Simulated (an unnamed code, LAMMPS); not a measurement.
# How settings change the result for glassy 43SiO2-29B2O3-14K2O-14Al2O3 (mol %) (81 atoms)

Aim: see how far forces, energy, pressure and gap of glassy 43SiO2-29B2O3-14K2O-14Al2O3 (mol %) (81 atoms) move when the settings change, and what each change costs. A setting counts as converged where the r.m.s. difference of forces stays under 1 % of the r.m.s. force.

Calculated with the unnamed code; Kohn-Sham DFT, PBE, PAW (set soft_2), plane waves.

### Step 1. The structure

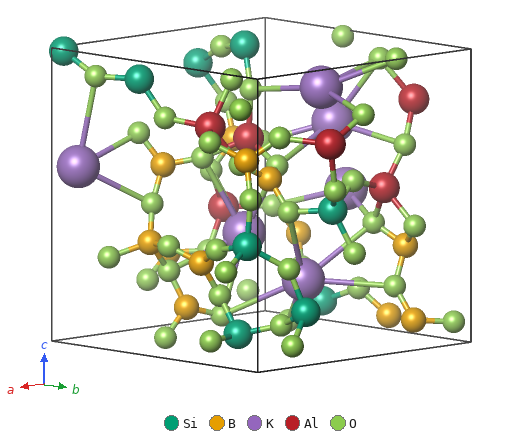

Start, viewed from a free direction; silicon teal, boron orange, potassium purple, aluminium red, oxygen green. Bonds to atoms that aren't drawn are left out. Some periodic images of atoms are drawn too.

The cell holds 81 atoms: 9 Si, 12 B, 6 K, 6 Al and 48 O. Its edges and angles: a = 10.228 Å, b = 10.228 Å, c = 10.228 Å, α = 90.0°, β = 90.0°, γ = 90.0°. 81 atoms (9 Si, 12 B, 6 K, 6 Al, 48 O) placed at random at 2.31 g/cm³, melted at 3000 K for 20 ps at fixed volume with the Buckingham and Coulomb pair potential of Guillot and Sator (Geochim. Cosmochim. Acta 71, 1249 (2007)) with the boron terms of Wang et al. (J. Non-Cryst. Solids 498, 294 (2018)). Quenched from 3000 K to 300 K at 10 K/ps and fixed volume, held 10 ps at zero pressure.

Before any run, some limits are plain. The quench rate of 10 K/ps far exceeds what a furnace or splat quench reaches, so expect more defects and frozen-in strain than in a real sample. The network of bonds at the start is that of the classical potential that made the cell, and needn't be the one that DFT or experiment would give. Only the Γ point is sampled in the main run, in a cell whose shortest periodic width is 10 Å.

### Step 2. How the cell was made

A classical potential makes the cell.

This step: classical MD, Buckingham and Coulomb pair potential of Guillot and Sator (Geochim. Cosmochim. Acta 71, 1249 (2007)) with the boron terms of Wang et al. (J. Non-Cryst. Solids 498, 294 (2018)) (LAMMPS 22 Jul 2025 - Update 4).

in.lmp

```
# melt-quench of Si9B12K6Al6O48
units metal
atom_style charge
boundary p p p
region box block 0 10.3572 0 10.3572 0 10.3572
create_box 5 box
mass 1 28.0850   # Si
mass 2 10.8100   # B
mass 3 39.0983   # K
mass 4 26.9815   # Al
mass 5 15.9990   # O
create_atoms 1 random 9 638897 NULL overlap 1.5 maxtry 2000
create_atoms 2 random 12 638904 NULL overlap 1.5 maxtry 2000
create_atoms 3 random 6 638911 NULL overlap 1.5 maxtry 2000
create_atoms 4 random 6 638918 NULL overlap 1.5 maxtry 2000
create_atoms 5 random 48 638925 NULL overlap 1.5 maxtry 2000
pair_style buck/coul/long 9.0
pair_coeff * * 0.0 1.0 0.0
pair_coeff 1 5 50306.10 0.161 46.2978   # Si-O
pair_coeff 2 5 206941.81 0.124 35.0018   # B-O
pair_coeff 3 5 2284.77 0.29 0   # K-O
pair_coeff 4 5 28538.42 0.172 34.5778   # Al-O
pair_coeff 5 5 9022.79 0.265 85.0921   # O-O
pair_coeff 2 2 484.40 0.35 0.0   # B-B
pair_coeff 1 2 337.70 0.29 0.0   # Si-B
set type 1 charge 1.89
set type 2 charge 1.4175
set type 3 charge 0.4725
set type 4 charge 1.4175
set type 5 charge -0.945
kspace_style pppm 1.0e-4
neigh_modify delay 0 every 1 check yes
thermo_style custom step time temp pe press density
thermo_modify norm yes
# [... 17 lines left out ...]
fix md all nvt temp 3000 300 0.1
run 270000 post no
unfix md
thermo 3333
fix md all npt temp 300 300 0.1 iso 0 0 1
run 10000 post no
unfix md
write_dump all custom glass.dump id type xs ys zs modify sort id
```

The run is started by

```console
$ lmp -in in.lmp -log none -nocite
```

Numbers of over 12 decimals in the logs are rounded to 6 here.

The log of the run:

```text
LAMMPS (22 Jul 2025 - Update 4)
Created orthogonal box = (0 0 0) to (10.3572 10.3572 10.3572)
Created 9 atoms
Created 12 atoms
Created 6 atoms
Created 6 atoms
Created 48 atoms
PPPM initialization ...
  G vector (1/distance) = 0.33009149
  grid = 9 9 9
  estimated relative force accuracy = 5.1938878e-05
   Step          Time           Temp          PotEng         Press         Density
         0   0              0              0.15769323     912452.51      2.3120043
       100   0.1            0             -10.054265      2911.6654      2.3120043
       148   0.148          0             -10.149055     -5076.4812      2.3120043
148 steps with 81 atoms
Minimization stats:
  Stopping criterion = energy tolerance
  Energy initial, next-to-last, final =
     0.157693227806741  -10.1482722100558  -10.1490545092621
  Force two-norm initial, final = 338.87504 2.6976136
  Iterations, force evaluations = 148 255
[... 7 lines left out ...]
      3333   3.333          2988.7987     -9.7697437      82148.986      2.3120043
      6666   6.666          3407.6076     -9.7798491      48150.187      2.3120043
      9999   9.999          3222.408      -9.8492952     -18813.697      2.3120043
     13332   13.332         2569.0886     -9.7852654     -1512.789       2.3120043
     16665   16.665         3227.9005     -9.74191        58602.692      2.3120043
[... 2 lines left out ...]
20000 steps with 81 atoms
   Step          Time           Temp          PotEng         Press         Density
[... 12 lines left out ...]
270000 steps with 81 atoms
   Step          Time           Temp          PotEng         Press         Density
[... 1 line left out ...]
    293304   293.304        306.13497     -10.272723     -1825.1661      2.3963162
    296637   296.637        277.67319     -10.275139      8918.7659      2.4114671
    299970   299.97         270.26675     -10.278276     -9870.3316      2.3874111
    301000   301            318.40694     -10.277042     -501.6174       2.4004912
10000 steps with 81 atoms
```

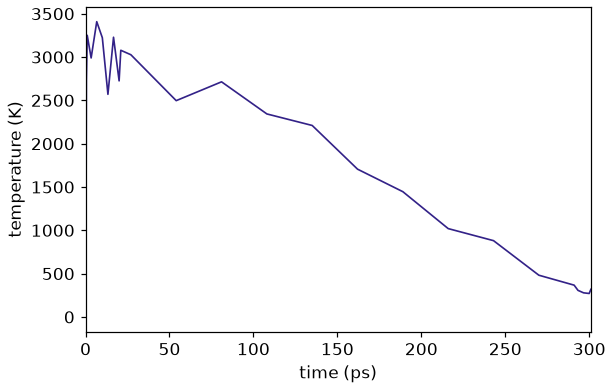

Temperature against time.

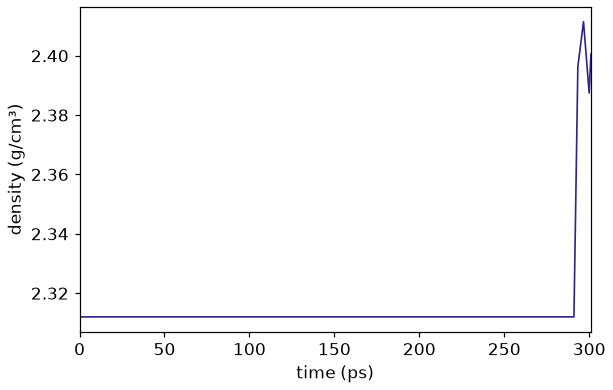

Density against time.

### Step 3. Plane-wave single point

The first run fixes the reference, at a cutoff of 420 eV.

input.yaml

```yaml
crystal:
  lattice:
    - [10.22834, 0.0, 0.0]
    - [0.0, 10.22834, 0.0]
    - [0.0, 0.0, 10.22834]
  atoms:
    - { symbol: Si, position: [0.49816, 0.84484, 0.4851] }
    - { symbol: Si, position: [0.34811, 0.03431, 0.88528] }
    - { symbol: Si, position: [0.85261, 0.796, 0.3924] }
    - { symbol: Si, position: [0.70364, 0.92752, 0.1669] }
    - { symbol: Si, position: [0.74872, 0.64436, 0.06599] }
    - { symbol: Si, position: [0.11636, 0.39894, 0.08934] }
    - { symbol: Si, position: [0.9517, 0.00766, 0.98483] }
    - { symbol: Si, position: [0.40882, 0.32434, 0.98337] }
    - { symbol: Si, position: [0.87755, 0.29807, 0.91258] }
    - { symbol: B, position: [0.04036, 0.20355, 0.28992] }
    - { symbol: B, position: [0.5684, 0.61003, 0.5733] }
    - { symbol: B, position: [0.78927, 0.25869, 0.34225] }
    - { symbol: B, position: [0.46027, 0.00555, 0.24687] }
    - { symbol: B, position: [0.18838, 0.91643, 0.08592] }
    - { symbol: B, position: [0.30363, 0.16343, 0.63717] }
    - { symbol: B, position: [0.80256, 0.52148, 0.30119] }
    - { symbol: B, position: [0.66344, 0.30555, 0.11319] }
    - { symbol: B, position: [0.82508, 0.76492, 0.6781] }
    - { symbol: B, position: [0.128, 0.81392, 0.32343] }
    - { symbol: B, position: [0.67082, 0.19877, 0.58833] }
    - { symbol: B, position: [0.0377, 0.64015, 0.0569] }
    - { symbol: K, position: [0.16964, 0.50508, 0.71694] }
    - { symbol: K, position: [0.43664, 0.35042, 0.34857] }
    - { symbol: K, position: [0.96386, 0.09129, 0.6012] }
    - { symbol: K, position: [0.40438, 0.60479, 0.21317] }
    - { symbol: K, position: [0.40242, 0.69005, 0.87776] }
    - { symbol: K, position: [0.06558, 0.46154, 0.47336] }
    - { symbol: Al, position: [0.20833, 0.79476, 0.52654] }
    - { symbol: Al, position: [0.63308, 0.97293, 0.73734] }
    - { symbol: Al, position: [0.77936, 0.54105, 0.76453] }
    - { symbol: Al, position: [0.44619, 0.38156, 0.67616] }
    - { symbol: Al, position: [0.0358, 0.75933, 0.80691] }
    - { symbol: Al, position: [0.26196, 0.06909, 0.38987] }
    - { symbol: O, position: [0.67376, 0.77601, 0.10281] }
    - { symbol: O, position: [0.44634, 0.39262, 0.84382] }
    - { symbol: O, position: [0.12838, 0.17138, 0.39047] }
    - { symbol: O, position: [0.37294, 0.17363, 0.95965] }
    - { symbol: O, position: [0.46091, 0.53565, 0.59945] }
    - { symbol: O, position: [0.93733, 0.14858, 0.91288] }
    - { symbol: O, position: [0.69201, 0.2498, 0.2342] }
    - { symbol: O, position: [0.90726, 0.67578, 0.06188] }
    - { symbol: O, position: [0.73253, 0.21048, 0.46373] }
    - { symbol: O, position: [0.98795, 0.83366, 0.3227] }
    - { symbol: O, position: [0.73092, 0.53777, 0.18493] }
    - { symbol: O, position: [0.71524, 0.57809, 0.92442] }
    - { symbol: O, position: [0.56652, 0.70229, 0.47002] }
    - { symbol: O, position: [0.8382, 0.38235, 0.78506] }
    - { symbol: O, position: [0.07763, 0.99671, 0.07734] }
    - { symbol: O, position: [0.10786, 0.66875, 0.94398] }
    - { symbol: O, position: [0.0963, 0.276, 0.19069] }
    - { symbol: O, position: [0.27251, 0.09335, 0.75132] }
    - { symbol: O, position: [0.73667, 0.83444, 0.7546] }
    - { symbol: O, position: [0.71622, 0.12848, 0.69467] }
    - { symbol: O, position: [0.82086, 0.98398, 0.06918] }
    - { symbol: O, position: [0.18503, 0.91781, 0.40663] }
    - { symbol: O, position: [0.19176, 0.82809, 0.19266] }
    - { symbol: O, position: [0.83474, 0.39642, 0.34878] }
    - { symbol: O, position: [0.35649, 0.09247, 0.25232] }
    - { symbol: O, position: [0.97403, 0.88998, 0.8811] }
    - { symbol: O, position: [0.48865, 0.98396, 0.82421] }
    - { symbol: O, position: [0.5403, 0.34966, 0.07821] }
    - { symbol: O, position: [0.16119, 0.69381, 0.39176] }
    - { symbol: O, position: [0.84885, 0.80927, 0.55205] }
    - { symbol: O, position: [0.68875, 0.59123, 0.63269] }
    - { symbol: O, position: [0.00629, 0.38387, 0.97813] }
    - { symbol: O, position: [0.74102, 0.88388, 0.31311] }
    - { symbol: O, position: [0.36547, 0.80594, 0.56685] }
    - { symbol: O, position: [0.90666, 0.18072, 0.29556] }
    - { symbol: O, position: [0.90122, 0.66586, 0.73836] }
    - { symbol: O, position: [0.84234, 0.63686, 0.36262] }
    - { symbol: O, position: [0.75778, 0.30102, 0.01897] }
    - { symbol: O, position: [0.30055, 0.29654, 0.64151] }
    - { symbol: O, position: [0.09036, 0.5472, 0.1457] }
    - { symbol: O, position: [0.11856, 0.8014, 0.66462] }
    - { symbol: O, position: [0.57412, 0.29017, 0.61302] }
    - { symbol: O, position: [0.27991, 0.9271, 0.98755] }
    - { symbol: O, position: [0.5817, 0.94274, 0.56981] }
    - { symbol: O, position: [0.56754, 0.01691, 0.16675] }
    - { symbol: O, position: [0.26931, 0.39237, 0.03703] }
    - { symbol: O, position: [0.45606, 0.90695, 0.33954] }
    - { symbol: O, position: [0.35565, 0.10584, 0.52832] }
kpoints:
  mp_grid: { grid: [1, 1, 1] }
hamiltonian:
  xc: pbe
scf:
  occupations: { method: gaussian, width: 0.025 }
output:
  forces: true
  stress: true
  populations: true
  dos:
    method: { smearing: { sigma: 0.08 } }
    de: 0.1
    projected: { site_lists: { Al: [Al], B: [B], K: [K], O: [O], Si: [Si] } }
  eigenvalues: true
  bader: true
  write_density: true
  write_potential: true
  volumetric_format: npy
  elf: true
```

The run is started by

```console
$ dft run input.yaml --threads 4 --pin off --max-ram 8192MiB --backend cpu --events-out ev --progress --plain --runs-dir out
```

The log of the run:

```text
Engine: dft, aarch64-unknown-linux-gnu
Pseudopotentials: kind: paw
Pseudopotential: Si, paw, valence charge 4, recommended cutoff 420 eV (normal), Si.paw
Pseudopotential: B, paw, valence charge 3, recommended cutoff 420 eV (normal), B.paw
Pseudopotential: K, paw, valence charge 9, recommended cutoff 420 eV (normal), K.paw
Pseudopotential: Al, paw, valence charge 3, recommended cutoff 420 eV (normal), Al.paw
Pseudopotential: O, paw, valence charge 6, recommended cutoff 420 eV (normal), O.paw
[... 5 lines on functional and potentials left out ...]
Crystal: 81 atoms, lattice volume = 1070.078 Å³
Basis set: ecut = 420 eV, 20863 PW (Γ), exchange–correlation on 144×144×144 points (8 copies of the dense FFT grid, shifted against one another)
Bands: 297, of which v1, the nominal top of the filled ones, is band 216 counted from 1 (215 counted from 0)
Symmetry: 1 space group operations
Space group: P1 (ITA 1), of the structure as read, at distance tolerance 1.0e-4 Å
k-points: 1
[... 11 lines on functional and potentials left out ...]
Initial density: superposition of atomic densities (neutral atoms: chi_scale 0, normalization atom), corrected by the library's trained network
Initial wavefunctions: pseudopotential atomic-orbital guess
Functional: x = pbe(κ = 0.804, μ = 0.219515), c = pbe(β = 0.066725)
SCF iter   1: F=—  HF=-47361.264485 eV  |F-HF|=—  |Δ(HF+E_count)|=         —  Δρ=2.64e-3  dr2=6.94e-2  ethr=1.77e-3  ⟨swp⟩=7.0  Hψ=1448  notcnv=0  defer=55
preconditioner: auto → Resta (q_TF=auto, 2.346 Å⁻¹)  ε∞=3.3  [insulator: Δε(μ)=2.934 eV  Ē_g=15.507 eV  σ=0.025 eV  W_gap=1.00  n_scr=250 (ndim 8)  ℏωp=23.3 eV  f_vac=0.119  D(μ)=0.00/eV (n_scr^D=0)  ε∞_Penn≈3.3]
SCF iter   2: F=—  HF=-47361.270192 eV  |F-HF|=—  |Δ(HF+E_count)|=   5.71e-3  Δρ=1.39e-3  dr2=1.78e-2  ethr=1.61e-5  ⟨swp⟩=2.0  Hψ=513  notcnv=0  defer=77
SCF iter   3: F=—  HF=-47361.273908 eV  |F-HF|=—  |Δ(HF+E_count)|=   3.72e-3  Δρ=6.07e-4  dr2=4.80e-3  ethr=4.13e-6  ⟨swp⟩=2.0  Hψ=402  notcnv=0  defer=77
SCF iter   4: F=—  HF=-47361.273810 eV  |F-HF|=—  |Δ(HF+E_count)|=   9.79e-5  Δρ=1.57e-4  dr2=4.32e-4  ethr=1.11e-6  ⟨swp⟩=2.0  Hψ=401  notcnv=0  defer=77
SCF iter   5: F=—  HF=-47361.273881 eV  |F-HF|=—  |Δ(HF+E_count)|=   7.06e-5  Δρ=7.89e-5  dr2=6.69e-5  ethr=1.00e-7  ⟨swp⟩=2.0  Hψ=387  notcnv=0  defer=77
SCF iter   6: F=—  HF=-47361.275372 eV  |F-HF|=—  |Δ(HF+E_count)|=   1.49e-3  Δρ=3.97e-5  dr2=1.46e-5  ethr=1.55e-8  ⟨swp⟩=2.0  Hψ=430  notcnv=0  defer=77
SCF iter   7: F=—  HF=-47361.275373 eV  |F-HF|=—  |Δ(HF+E_count)|=   6.98e-7  Δρ=1.28e-5  dr2=1.84e-6  ethr=3.37e-9  ⟨swp⟩=2.0  Hψ=429  notcnv=0  defer=77
SCF iter   8: F=—  HF=-47361.275374 eV  |F-HF|=—  |Δ(HF+E_count)|=   1.06e-6  Δρ=4.64e-6  dr2=2.21e-7  ethr=4.26e-10  ⟨swp⟩=2.0  Hψ=399  notcnv=0  defer=77
SCF iter   9: F=-47361.275374 eV  HF=-47361.275374 eV  |F-HF|=1.05e-8  |Δ(HF+E_count)|=   7.71e-8  Δρ=2.40e-6  dr2=5.13e-8  ethr=2.31e-11  ⟨swp⟩=21.0  Hψ=2700  notcnv=0
SCF 1 converged in 9 iterations: F = -47361.275374 eV  dr2 = 5.13e-8
  greatest PAW one-centre occupation: 0.987 electrons in one spin orbital (limit 2), on the K atom at site 21 (counted from 0), in its partial waves of l = 0
SCF converged after 9 iterations
Free energy (F): -47361.275374 eV
Harris-Foulkes:  -47361.275374 eV  (|F-HF|=1.05e-8)
Internal energy: -47361.275374 eV  (E = F + TS)
E sigma→0 (E₀):  -47361.275374 eV
Fermi energy:    5.346850 eV
--- Per-component energies (eV) ---
  E_band       = -2189.167001
  E_kinetic    = 11170.123860
  E_local      = -28336.529599  (includes V_loc(G=0)·N_el)
  E_nonlocal   = 2793.471177
  E_hartree    = 10382.800121
  E_xc         = -5480.868554
  E_vxc        = -6570.141337  (∫ρ·V_xc dr)
  E_paw        = -20682.762917  (= ΣΔE_a)
  E_vpaw       = -2011.808199  (= ΣTr[D̂ρ^β])
  E_aug_tail   = 0.122339  (compensation charges beyond the density's cutoff)
  E_ewald      = -17207.631801
  E_smearing   = -0.000000  (= −TS)
  E_closure    = 0.000000  (closes the sum)
  Σ components = -47361.275374   (vs F -47361.275374, Δ=0.00e0)
--- Forces (eV/Å), atoms counted from 1 ---
  atom   1  Si    -1.23316221     1.45286905     0.86692355
  atom   2  Si     1.64990926     1.60415612    -1.97027622
  atom   3  Si     0.58354238    -0.78929930    -0.89039995
  atom   4  Si     0.66010032    -0.82460449    -1.48934878
  atom   5  Si     2.17655830    -1.01115003    -1.58043137
  atom   6  Si    -0.83611416    -1.41556038     0.41632845
  atom   7  Si    -0.25645847    -1.46985433    -0.70746201
  atom   8  Si     0.70729527    -0.44297986    -1.24070096
  atom   9  Si     0.05045284     0.51712734     2.54188194
  atom  10  B     -1.36900598    -0.03582847     1.16666928
  atom  11  B      1.35358351     0.13994566    -0.66697067
  atom  12  B     -0.16055685    -0.42507130    -1.21015770
  atom  13  B     -0.28642297     0.46592821     1.21142770
  atom  14  B     -2.39685803    -0.16566819     2.14644112
[...]
atom  80  O      0.42023127    -1.20694315     0.38498593
  atom  81  O     -1.25894456     0.19084200     0.21485366
  max |Σ_I F_I| component: 9.78e-5 eV/Å
--- Stress (GPa, compression-positive) ---
       -0.909314       0.785531       1.894113
        0.785522      -0.224802       2.436652
        1.894113       2.436656      -2.174113
  P = ⅓ Tr σ = -1.1027 GPa (-11.027 kbar)
--- Band table (eV) ---
  k-point 0: bands = ["-27.3384", "-27.0309", "-26.5335", "-26.4833", [... 281 levels ...], "12.8623", "12.8911", "12.9099", "12.9945", "13.0936", "13.0992", "13.1289", "13.1783", "13.2475", "13.3076", "13.3856", "13.4273"]
--- Löwdin populations: 81 sites ---
  site symbol       q [e]
     0     Si      2.2823
     1     Si      2.2483
     2     Si      2.2498
[...]
80      O      6.6121
  spilling = 0.009597 (of n_electrons = 432.000000)
--- Bader charges: 81 sites ---
  site symbol  charge [e]  shift [e]
     0     Si      3.2724     0.0106
     1     Si      3.2644     0.0101
     2     Si      3.2827     0.0100
[...]
80      O     -1.6058     0.0008
  estimated error of the sums over rays = 5.7e-4 e
```

Elapsed: 3 min, on 4 threads of Arm Neoverse V2, shared host; peak memory 1.3 GiB; 12 min of CPU time.

The column dr2 measures how far the density is from self-consistency, as an energy; F and HF (Harris–Foulkes) agree once it is small.

Read from the output:

```
free energy                                      : -47361.2754 eV
free energy per atom                             : -584.7071 eV/atom
SCF cycles                                       : 9
pressure                                         : -1.103 GPa
r.m.s. force component                           : 1.036 eV/Å
longest force                                    : 3.828 eV/Å
Fermi energy                                     : 5.347 eV
gap (highest filled to lowest empty level) : 2.8 eV
spilling of the projection                       : 0.009597
```

The r.m.s. force component of 1.0 eV/Å and the pressure of -1.1 GPa set the scale for the differences below.

### Step 4. Own harder PAW set (930 eV)

The potentials are swapped, which tests an error that a higher cutoff doesn't remove. The valence count goes from 432 to 480 electrons, so the frozen core changes too. Besides, the cutoff goes from 420 to 930 eV.

This step: Kohn-Sham DFT, PBE, PAW (dft set), plane waves (unnamed code).

input.yaml, the sections that differ from step 3:

```yaml
hamiltonian:
  xc: pbe
  pseudopotentials: { kind: paw, source: dft }
output:
  forces: true
  stress: true
  populations: intrinsic
  dos:
    method: { smearing: { sigma: 0.08 } }
    de: 0.1
    projected: { site_lists: { Al: [Al], B: [B], K: [K], O: [O], Si: [Si] } }
  eigenvalues: true
# crystal, kpoints, scf: as in step 3
```

The log of the run:

```text
[...]
Crystal: 81 atoms, lattice volume = 1070.078 Å³
Basis set: ecut = 930 eV, 68891 PW (Γ), exchange–correlation on 240×240×240 points (8 copies of the dense FFT grid, shifted against one another)
Bands: 321, of which v1, the nominal top of the filled ones, is band 240 counted from 1 (239 counted from 0)
Symmetry: 1 space group operations
[...]
k-points: 1
[...]
SCF iter   1: F=—  HF=-58758.407941 eV  |F-HF|=—  |Δ(HF+E_count)|=         —  Δρ=9.87e-2  dr2=1.12e2  ethr=3.10e-3  ⟨swp⟩=10.0  Hψ=1810  notcnv=0  defer=63
[...]
SCF iter  11: F=—  HF=-58720.688015 eV  |F-HF|=—  |Δ(HF+E_count)|=   2.63e-6  Δρ=9.27e-6  dr2=8.00e-7  ethr=9.20e-10  ⟨swp⟩=2.0  Hψ=453  notcnv=0  defer=77
SCF iter  12: F=-58720.688015 eV  HF=-58720.688015 eV  |F-HF|=5.56e-8  |Δ(HF+E_count)|=   2.51e-7  Δρ=2.18e-6  dr2=6.05e-8  ethr=2.08e-11  ⟨swp⟩=18.0  Hψ=2738  notcnv=0
SCF 1 converged in 12 iterations: F = -58720.688015 eV  dr2 = 6.05e-8
[...]
SCF converged after 12 iterations
Free energy (F): -58720.688015 eV
[...]
Internal energy: -58720.688015 eV  (E = F + TS)
E sigma→0 (E₀):  -58720.688015 eV
Fermi energy:    5.523919 eV
[...]
Σ components = -58720.688015   (vs F -58720.688015, Δ=0.00e0)
--- Forces (eV/Å), atoms counted from 1 ---
  atom   1  Si    -1.23205337     1.44630990     0.86594071
  atom   2  Si     1.65317253     1.60197084    -1.96695019
  atom   3  Si     0.58387565    -0.78861724    -0.88949200
  atom   4  Si     0.66209653    -0.82393431    -1.48947466
[...]
atom  81  O     -1.25745087     0.18968567     0.21579688
  max |Σ_I F_I| component: 9.55e-6 eV/Å
--- Stress (GPa, compression-positive) ---
       -0.914164       0.792146       1.893507
        0.792146      -0.232296       2.441254
        1.893507       2.441254      -2.180991
  P = ⅓ Tr σ = -1.1092 GPa (-11.092 kbar)
--- Band table (eV) ---
[...]
--- intrinsic populations: 81 sites ---
  site symbol       q [e]
     0     Si      2.2422
     1     Si      2.2140
     2     Si      2.2110
[...]
80      O      6.6804
  spilling = -0.000000 (of n_electrons = 480.000000)
```

Wall time 45 s (4 threads); peak memory 4 GiB.

Keys that differ from the reference: hamiltonian.pseudopotentials.kind = "paw" and hamiltonian.pseudopotentials.source = "dft".

Forces differ from the reference by 5.7 meV/Å r.m.s., 0.55 % of their size.

(Part 1 of 3 ends here.)

[Logs are printed without paths, hosts, clocks, repeated set-up lines and the standing remarks that a program may print on its own settings, such as how far it seeks lower states.]

[Hosts, paths, dates, database ids (printed as entryN), source tags and the programs' standing remarks are cut or masked in the printed files.]
